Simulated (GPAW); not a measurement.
## AlN: plasmons and their dispersion

Aim: the loss function of AlN against energy and momentum transfer, as electron energy-loss or inelastic X-ray scattering sees it.

Calculated with GPAW 26.7.0; DFT, PBE, plane-wave PAW (GPAW data sets), scalar-relativistic, RPA, finite momentum transfer.

## 1. Set-up

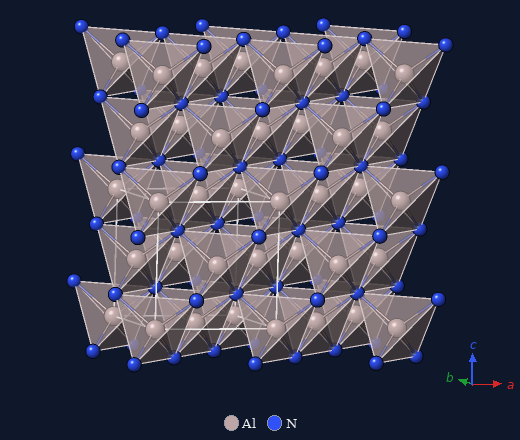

The starting structure, seen slightly off an axis (aluminium light grey, nitrogen blue). 2×1×2 cells are drawn. This picture shows the conventional cell, with its axes. Some periodic images of atoms are drawn too.

Coordinates:

```
Al N
1.0
     0.00000    2.18399    2.18399
     2.18399    0.00000    2.18399
     2.18399    2.18399    0.00000
Al N
1 1
Cartesian
  0.0000 0.0000 0.0000
  1.0920 1.0920 1.0920
```

## 2. Ground state

The self-consistent density comes first; it also tells whether there is a gap, which decides the occupations and the need for a Drude term.

This step: DFT, PBE, plane-wave PAW (GPAW data sets), scalar-relativistic, ground state (GPAW 26.7.0).

The input, gs.py:

```python
from ase import Atoms
from ase.dft.bandgap import bandgap
from gpaw import GPAW, PW, FermiDirac

atoms = Atoms(['Al', 'N'],
              cell=[[0.000000000000, 2.183993559600, 2.183993559600],
                    [2.183993559600, 0.000000000000, 2.183993559600],
                    [2.183993559600, 2.183993559600, 0.000000000000]],
              scaled_positions=[[0.000000000000, 0.000000000000, 0.000000000000],
                                [0.250000000000, 0.250000000000, 0.250000000000]],
              pbc=[True, True, True])
atoms.calc = GPAW(mode=PW(500), xc='PBE', kpts={'size': (10, 10, 10), 'gamma': True},
                  occupations=FermiDirac(0.05), maxiter=150, txt='gs.txt')
print('energy (eV)', atoms.get_potential_energy())
print('Fermi level (eV)', atoms.calc.get_fermi_level())
print('valence electrons', atoms.calc.get_number_of_electrons())
print('gap (eV)', bandgap(atoms.calc, output=None)[0])
print('direct gap (eV)', bandgap(atoms.calc, direct=True, output=None)[0])
atoms.calc.write('gs.gpw')
```

Started as:

```console
$ OMP_NUM_THREADS=1 python gs.py
```

Numbers of over 12 decimals in the logs are rounded to 6 here.

What it wrote:

```text
__  _  _
 | _ |_)|_||  |
 |__||  | ||/\| - 26.7.0

Versions:
  Python: 3.12.14
  ASE:    3.29.0
  Numpy:  2.5.5
  Scipy:  1.18.1
  Libxc:  7.0.0

Input parameters:
  mode=PW(ecut=500.0),
  kpts=MonkhorstPack(size=(10, 10, 10), gamma=True),
  maxiter=150,
  occupations=Occupations(name='fermi-dirac', width=0.05, fixmagmom=False),
  xc=XC(name='PBE')

Diagonalizing LCAO Hamiltonian
Converting LCAO to pw mode

[...]
|          6 |        18.554 |     0.000 |
|          7 |        18.554 |     0.000 |

Gap: 3.278 eV
Transition (v -> c):
  (s=0, k=0, n=3, [0.00, 0.00, 0.00]) -> (s=0, k=41, n=4, [0.50, 0.50, 0.00])
Direct/indirect transitions are different
Direct gap: 4.111 eV
Transition at: (s=0, k=0, n=3, [0.00, 0.00, 0.00])

--- standard output ---
energy (eV) -14.212536
Fermi level (eV) 6.986131
valence electrons 8.0
gap (eV) 3.278037
direct gap (eV) 4.110777
[key lines of the parts left out:]
Converged in 8 steps
Free energy:     -14.212536
dipole moment: (-8.615156, -8.615156, -8.615156)  # |e|*Ang
```

Wall time 4.7 s (1 thread of Arm Neoverse V1, shared host); peak memory 0.12 GiB.

This step gave:

| Property | Result |
| --- | --- |
| energy | -14.21 eV |
| Fermi energy | 6.986 eV |
| gap on the k-mesh | 3.278 eV |
| direct gap on the mesh | 4.111 eV |
| electrons | 8 |

There is a gap, 3.28 eV on this mesh (points off the mesh can give less).

## 3. Bands for the response

The response needs many more empty bands than the density does.

This step: DFT, PBE, plane-wave PAW (GPAW data sets), scalar-relativistic, bands at fixed density (GPAW 26.7.0).

The input, nscf.py:

```python
from ase.dft.bandgap import bandgap
from gpaw import GPAW, FermiDirac

calc = GPAW('gs.gpw').fixed_density(kpts={'size': (18, 18, 18), 'gamma': True}, nbands=30, convergence={'bands': 24},
                                    occupations=FermiDirac(0.001), txt='nscf.txt')
print('gap (eV)', bandgap(calc, output=None)[0])
print('direct gap (eV)', bandgap(calc, direct=True, output=None)[0])
print('top band over the Fermi level (eV)', min(calc.get_eigenvalues(kpt=k)[23] for k in range(len(calc.get_ibz_k_points()))) - calc.get_fermi_level())
calc.write('full.gpw', mode='all')
```

Started as:

```console
$ OMP_NUM_THREADS=1 python nscf.py
```

What it wrote:

```text
Diagonalizing LCAO Hamiltonian
Converting LCAO to pw mode
convergence criteria:
- Maximum integral of absolute [eigenst]ate change: 4e-08 eV^2 / valence electron
maximum number of iterations: 150

SCF iterations
|iter     |      energy | eigst |  dens |
|iter:   1||             | +3.46 |       |
|iter:   2||             | +1.79 |       |
|iter:   3||             | -0.50 |       |
[...]
|iter:   7||             | -6.11 |       |
|iter:   8||             | -6.93 |       |
|iter:   9||             | -7.60c|       |
SCF steps: 9
  __  _  _
 | _ |_)|_||  |
 |__||  | ||/\| - 26.7.0

Versions:
  Python: 3.12.14
  ASE:    3.29.0
  Numpy:  2.5.5
  Scipy:  1.18.1
  Libxc:  7.0.0

Input parameters:
  mode=PW(ecut=500.0),
  convergence={'bands': 24},
  gpts=array([16, 16, 16]),
  kpts=MonkhorstPack(size=(18, 18, 18), gamma=True),
  maxiter=150,
  nbands=30,
  occupations=Occupations(name='fermi-dirac', width=0.001, fixmagmom=False),
  parallel={},
  xc=XC(name='PBE')

--- standard output ---
gap (eV) 3.278037
direct gap (eV) 4.110777
top band over the Fermi level (eV) 43.488585
```

It took 44 s on 1 thread; peak memory 0.2 GiB.

## 4. Loss at finite momentum

At finite momentum transfer the loss function −Im 1/ε shows plasmons and single-particle transitions.

This step: DFT, PBE, plane-wave PAW (GPAW data sets), scalar-relativistic, RPA, finite momentum transfer (GPAW 26.7.0).

The input, eels.py:

```python
import numpy as np
from gpaw.response.df import DielectricFunction

df = DielectricFunction('full.gpw', frequencies={'type': 'nonlinear', 'domega0': 0.03, 'omega2': 8},
                        ecut=60,
                        eta=0.2,
                        nbands=24,
                        txt='df.txt')
for i, q_c in enumerate([[0.0555555556, 0.0000000000, 0.0000000000], [0.1111111111, 0.0000000000, 0.0000000000], [0.1666666667, 0.0000000000, 0.0000000000], [0.2222222222, 0.0000000000, 0.0000000000], [0.3333333333, 0.0000000000, 0.0000000000], [0.3888888889, 0.0000000000, 0.0000000000]]):
    df.get_eels_spectrum(xc='RPA', q_c=np.array(q_c), filename=f'eels_{i}.csv')
```

Started as:

```console
$ OMP_NUM_THREADS=1 python eels.py
```

What it wrote:

```text
Using integrator: PointIntegrator
NonLinearFrequencyDescriptor(from 0.000 to 70.275 eV, 506 points)
Nonperiodic BCs:  [False False False]
Using integrator: PointIntegrator
NonLinearFrequencyDescriptor(from 0.000 to 70.275 eV, 506 points)
Nonperiodic BCs:  [False False False]

Calculating chi0 body with:
    Ground state adapter containing:
    Number of spins: 1
    Number of kpoints: 5832
    Number of irreducible kpoints: 195
    Number of completely occupied states: 4
    Number of partially occupied states: 4

    Linear response parametrization:
    q_c: [0.0555555556, 0.0, 0.0]
    Number of frequency points: 506
    Planewave cutoff: 60.0
    Number of bands: 24
    Number of planewaves: 18
    Broadening (eta): 0.2

Integrating chi0 body.

Symmetries of q_c:
    Direct symmetries (Uq -> q): 6
    Indirect symmetries (TUq -> q): 0
In total 6 allowed symmetries.

1140 groups of equivalent kpoints. 80.452675% reduction.

Integral kind: spectral function
```

The job ended after 63 s (1 thread; peak memory 0.21 GiB).

This step gave:

| Property | Result |
| --- | --- |
| centre of weight of the strongest loss peak in the window | 21.51 eV |

The loss function −Im 1/ε(q,E) has structure finer than the step of the table below, so its rows give means over 2.5 eV, whole bins alone (the curve runs from 0 to 36 eV). Peaks (eV: height): q = 0.14 Å⁻¹ 21.62: 2.86; q = 0.28 Å⁻¹ 21.75: 2.69; q = 0.42 Å⁻¹ 21.75: 2.42; q = 0.55 Å⁻¹ 21.89: 2.13; q = 0.83 Å⁻¹ 22.30: 1.61.

The momentum lies along (-0.58, 0.58, 0.58). Loss function −Im 1/ε(q,E) against energy loss; means over each step:

```
energy loss (eV)  q = 0.14 Å⁻¹  q = 0.28 Å⁻¹  q = 0.42 Å⁻¹  q = 0.55 Å⁻¹  q = 0.83 Å⁻¹  q = 0.97 Å⁻¹
             2.5       0.00324       0.00298       0.00270       0.00242       0.00195       0.00174
             5.0        0.0325        0.0277        0.0212        0.0150       0.00920       0.00800
             7.5         0.129         0.121         0.109        0.0938        0.0555        0.0407
            10.0         0.215         0.208         0.199         0.186         0.158         0.140
            12.5         0.234         0.231         0.226         0.220         0.207         0.198
            15.0         0.330         0.336         0.343         0.346         0.331         0.315
            17.5         0.686         0.687         0.681         0.674         0.649         0.634
            20.0          2.01          1.90          1.75          1.57          1.21          1.01
            22.5          2.35          2.27          2.14          1.96          1.50          1.28
            25.0          1.12          1.14          1.18          1.18          1.08         0.973
            27.5         0.730         0.746         0.777         0.826         0.911         0.897
            30.0         0.483         0.510         0.550         0.601         0.731         0.811
            32.5         0.437         0.455         0.486         0.532         0.651         0.717
```

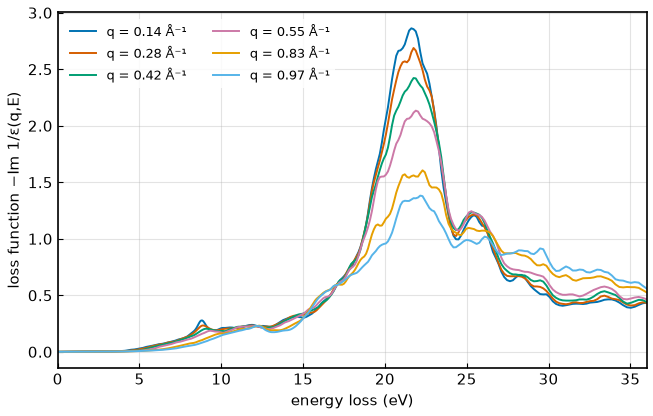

Loss function −Im 1/ε(q,E) against energy loss.

## 5. Loss with ALDA

The adiabatic LDA kernel adds short-range exchange and correlation to the response; in crystals it binds no excitons.

This step: DFT, PBE, plane-wave PAW (GPAW data sets), scalar-relativistic, linear-response TDDFT with the ALDA kernel, finite momentum transfer (GPAW 26.7.0).

Edit eels.py of step 4 so:

```diff
@@ -9,2 +9,2 @@
 for i, q_c in enumerate([[0.0555555556, 0.0000000000, 0.0000000000], [0.1111111111, 0.0000000000, 0.0000000000], [0.1666666667, 0.0000000000, 0.0000000000], [0.2222222222, 0.0000000000, 0.0000000000], [0.3333333333, 0.0000000000, 0.0000000000], [0.3888888889, 0.0000000000, 0.0000000000]]):
-    df.get_eels_spectrum(xc='RPA', q_c=np.array(q_c), filename=f'eels_{i}.csv')
+    df.get_eels_spectrum(xc='ALDA', q_c=np.array(q_c), filename=f'eels_{i}.csv')
```

Started as:

```console
$ OMP_NUM_THREADS=1 python eels.py
```

What it wrote:

```text
Using integrator: PointIntegrator
NonLinearFrequencyDescriptor(from 0.000 to 70.275 eV, 506 points)
Nonperiodic BCs:  [False False False]
Using integrator: PointIntegrator
NonLinearFrequencyDescriptor(from 0.000 to 70.275 eV, 506 points)
Nonperiodic BCs:  [False False False]

Calculating chi0 body with:
    Ground state adapter containing:
    Number of spins: 1
    Number of kpoints: 5832
    Number of irreducible kpoints: 195
    Number of completely occupied states: 4
    Number of partially occupied states: 4

    Linear response parametrization:
    q_c: [0.0555555556, 0.0, 0.0]
    Number of frequency points: 506
    Planewave cutoff: 60.0
    Number of bands: 24
    Number of planewaves: 18
    Broadening (eta): 0.2

Integrating chi0 body.

Symmetries of q_c:
    Direct symmetries (Uq -> q): 6
    Indirect symmetries (TUq -> q): 0
In total 6 allowed symmetries.

1140 groups of equivalent kpoints. 80.452675% reduction.

Integral kind: spectral function
```

Elapsed: 66 s, on 1 thread; peak memory 0.3 GiB.

Numbers from this step:

- centre of weight of the strongest loss peak in the window: 21.53 eV

The loss function −Im 1/ε(q,E) has structure finer than the step of the table below, so its rows give means over 5 eV, whole bins alone (the curve runs from 0 to 36 eV). Peaks (eV: height): q = 0.14 Å⁻¹ 21.6: 2.96; q = 0.28 Å⁻¹ 21.8: 2.76; q = 0.42 Å⁻¹ 21.8: 2.47; q = 0.55 Å⁻¹ 21.9: 2.16; q = 0.83 Å⁻¹ 21.1: 1.61.

The momentum lies along (-0.58, 0.58, 0.58). Table of loss function −Im 1/ε(q,E) by energy loss; means over each step:

```
energy loss (eV)  q = 0.14 Å⁻¹  q = 0.28 Å⁻¹  q = 0.42 Å⁻¹  q = 0.55 Å⁻¹  q = 0.83 Å⁻¹  q = 0.97 Å⁻¹
               5        0.0398        0.0368        0.0323        0.0266        0.0154        0.0119
              10         0.203         0.199         0.194         0.188         0.174         0.163
              15         0.351         0.356         0.363         0.372         0.386         0.385
              20          1.93          1.84          1.71          1.55          1.24          1.10
              25          1.28          1.29          1.30          1.29          1.15          1.04
              30         0.570         0.590         0.622         0.670         0.804         0.863
```

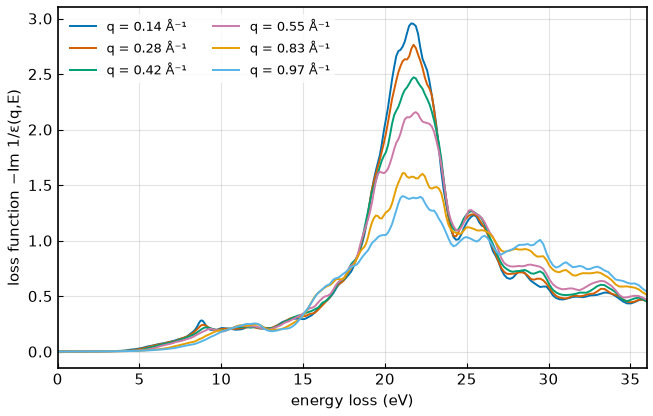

Loss function −Im 1/ε(q,E), plotted against energy loss.

The centre of weight of the strongest loss peak stays at 21.5 eV, at about the same cost with the bands' step included (this step alone took 66 s, against 63 s).

## 6. Outcome

```yaml
centre_of_weight_of_the_strongest_loss_peak_in_the_window: 21.5 eV
centre_of_weight_of_the_strongest_loss_peak_in_the_window: 21.5 eV
```

**Reading.** The centre of weight of the loss peak changes by under 1 % in “loss with ALDA”. At q = 0.14 Å⁻¹ the loss function has distinct maxima near 21.6 eV and 25.4 eV. Loss at finite momentum: the centre of weight of the main loss peak, taken over the points above half height, moves from 21.5 eV at q = 0.14 Å⁻¹ to 22.7 eV at 0.83 Å⁻¹. Loss with ALDA: the centre of weight of the main loss peak, taken over the points above half height, moves from 21.5 eV at q = 0.14 Å⁻¹ to 21.9 eV at 0.55 Å⁻¹. Heights and fine structure depend on the k-mesh and the broadening typed. The window ends at 36 eV, and stronger loss can lie above it. Excitons are missing, and the PBE gap sets the onset of loss too low as a rule.

[Machine, clock and banner lines and Python warnings are left out of the logs.]

[Logs are printed without paths, hosts, clocks, repeated set-up lines and the standing remarks that a program may print on its own settings, such as how far it seeks lower states.]

[Hosts, paths, dates, database ids (printed as entryN), source tags and the programs' standing remarks are cut or masked in the printed files.]
